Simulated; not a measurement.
# CHOSi+ (triplet): trial inputs and their diagnosis

2 inputs are run for CHOSi+ (triplet) as typed; the log has to tell whether the result can be used and what must change.

Program: an electronic-structure code, Gaussian basis. Level of theory: the settings change from run to run. These are calculated values, not measurements.

25 further runs of the same task are left out: 9 that didn't finish, 16 set aside as unsound or not needed.

**1. The system**

The geometry is a PBE0/def2-TZVP stationary point (not a proven minimum) of the parent state, kept for this charge and spin.

4 atoms, charge 1, spin multiplicity 3.

Atoms are counted from 1 here; the program's logs count them from 0.

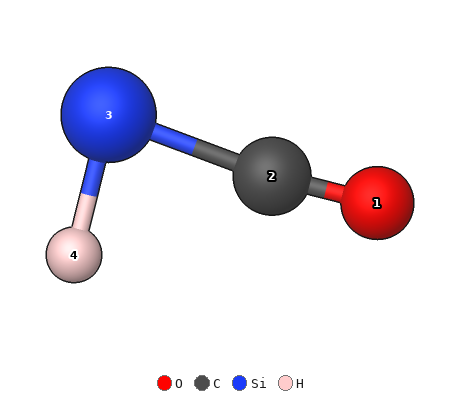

The geometry (oxygen red, carbon dark grey, silicon blue, hydrogen pink); atoms are numbered from 1 in the order of the file.

**2. Attempt 1**

Input file in.yaml:

```yaml
crystal:
  periodic: [false, false, false]
  atoms:
    - {symbol: O, position_ang: [0.000000, 0.008101, 1.755319]}
    - {symbol: C, position_ang: [0.000000, 0.052092, 0.612788]}
    - {symbol: Si, position_ang: [0.000000, -0.078659, -1.220644]}
    - {symbol: H, position_ang: [0.000000, 1.442456, -1.152508]}
basis:
  gaussian: {orbitals: 6-31G}
total_charge: 1
magnetization: {spin_polarized: false, initial_magnetization: 2}
correlation: {method: fic_mrcisd_q, electrons: outside_noble_gas, active_space: {window: {electrons: 4, orbitals: 4}, states: [{multiplicity: 3, irrep: Sigma, weights: [1]}]}}
```

On the command line:

```console
$ dft run in.yaml --threads 1 --pin off --events-out ev --progress --plain --max-ram 2393MiB
```

The log of the run:

```text
Functional definition: HF
  name "HF"
  cite "Fock, Z. Phys. 61, 126 (1930) doi:10.1007/BF01340294"
  parent pbe
  exchange = exact_x
  correlation = 0
the irreps are read with x along [0.000, 1.000, 0.000], y along [0.000, 0.000, 1.000] and z along [1.000, 0.000, 0.000] of the geometry given
664 factors; integrals over basis functions are off by at most 1.2e-7 eV
mean field evaluation 1: about -10922.4915 eV, gradient 5.3e1 eV
mean field evaluation 2: about -10922.5174 eV, gradient 5.3e1 eV
mean field evaluation 4: about -10931.2366 eV, gradient 1.2e1 eV
mean field evaluation 8: about -10932.2468 eV, gradient 3.7e-1 eV
mean field evaluation 16: about -10927.6827 eV, gradient 8.7e0 eV
mean field -10932.25390506 eV, -401.7529208633 hartree, gradient 5.2e-6 eV, S^2 2.000000; 0 other end points of the search recorded, 0 dependent functions left out
reference -10932.25390506 eV, -401.7529208633 hartree; 15, 13 occupied and 18, 20 virtual orbitals, 664 factors
Error: the irrep Sigma is not accepted for these orbitals, which take A', A'', or 1 to 2
```

Run time: 0.39 s. Hardware: 1 thread of Arm Neoverse V1, shared host.

What is wrong: The run stopped with an error. The symmetry label isn't in the molecule's group. To mend it, name an irrep that the log lists.

**3. Attempt 2**

Input file in.yaml:

```yaml
crystal:
  periodic: [false, false, false]
  atoms:
    - {symbol: O, position_ang: [0.000000, 0.008101, 1.755319]}
    - {symbol: C, position_ang: [0.000000, 0.052092, 0.612788]}
    - {symbol: Si, position_ang: [0.000000, -0.078659, -1.220644]}
    - {symbol: H, position_ang: [0.000000, 1.442456, -1.152508]}
basis:
  gaussian: {orbitals: aug-cc-pVTZ}
total_charge: 1
magnetization: {spin_polarized: false, initial_magnetization: 2}
correlation: {method: ccsdtq, electrons: all}
output: {forces: true}
```

The command is unchanged.

The log of the run:

```text
Functional definition: HF
  name "HF"
  cite "Fock, Z. Phys. 61, 126 (1930) doi:10.1007/BF01340294"
  parent pbe
  exchange = exact_x
  correlation = 0
1936 factors; integrals over basis functions are off by at most 1.9e-7 eV
mean field evaluation 1: about -10925.1409 eV, gradient 6.0e1 eV
mean field evaluation 2: about -10925.1457 eV, gradient 6.0e1 eV
mean field evaluation 4: about -10935.3540 eV, gradient 1.7e1 eV
mean field evaluation 8: about -10936.7700 eV, gradient 7.7e-1 eV
mean field evaluation 16: about -10936.7748 eV, gradient 2.9e-6 eV
mean field evaluation 32: about -10932.4172 eV, gradient 1.2e-1 eV
mean field evaluation 64: about -10936.7748 eV, gradient 2.7e-6 eV
mean field evaluation 96: about -10933.5627 eV, gradient 4.4e-1 eV
mean field evaluation 128: about -10932.3952 eV, gradient 1.2e0 eV
mean field evaluation 160: about -10930.1506 eV, gradient 5.2e-4 eV
mean field evaluation 192: about -10926.7870 eV, gradient 4.4e0 eV
mean field evaluation 224: about -10925.3130 eV, gradient 7.5e0 eV
mean field evaluation 256: about -10928.2428 eV, gradient 5.3e0 eV
mean field evaluation 288: about -10924.8560 eV, gradient 1.1e-1 eV
mean field evaluation 320: about -10924.0810 eV, gradient 9.3e0 eV
mean field evaluation 352: about -10924.7663 eV, gradient 3.3e-3 eV
mean field -10936.77479332 eV, -401.9190604421 hartree, gradient 2.7e-6 eV, S^2 2.000000; 5 other end points of the search recorded, 0 dependent functions left out
mean field evaluation 384: about -10929.3075 eV, gradient 7.1e0 eV
determinant -10936.77479332 eV, -401.9190604421 hartree, with singles and doubles -10951.76643578 eV, -402.4699931411 hartree
determinant -10933.56903431 eV, -401.8012509716 hartree, with singles and doubles -10948.62442295 eV, -402.3545262992 hartree
determinant -10932.41744827 eV, -401.7589309653 hartree, with singles and doubles -10946.63894639 eV, -402.2815613814 hartree
reference -10936.77479332 eV, -401.9190604421 hartree; 15, 13 occupied and 150, 152 virtual orbitals, 1936 factors
```

It took 99 s on 1 thread of Arm Neoverse V1, shared host.

Diagnosis: The run was cut at its time limit. The job is too large for the time given. Cure: a smaller basis or space, or a lower level; a longer limit helps only where the log shows it near its end.

**4. Summary**

```
attempt                       level                  ended                                             cause    time
      1         MRCISD+Q(4,4)/6-31G    stopped by an error  the symmetry label isn't in the molecule's group  0.39 s
      2  CCSDTQ on ROHF/aug-cc-pVTZ  cut at its time limit           the job is too large for the time given    99 s
```

1 stopped by an error, 1 cut at its time limit.
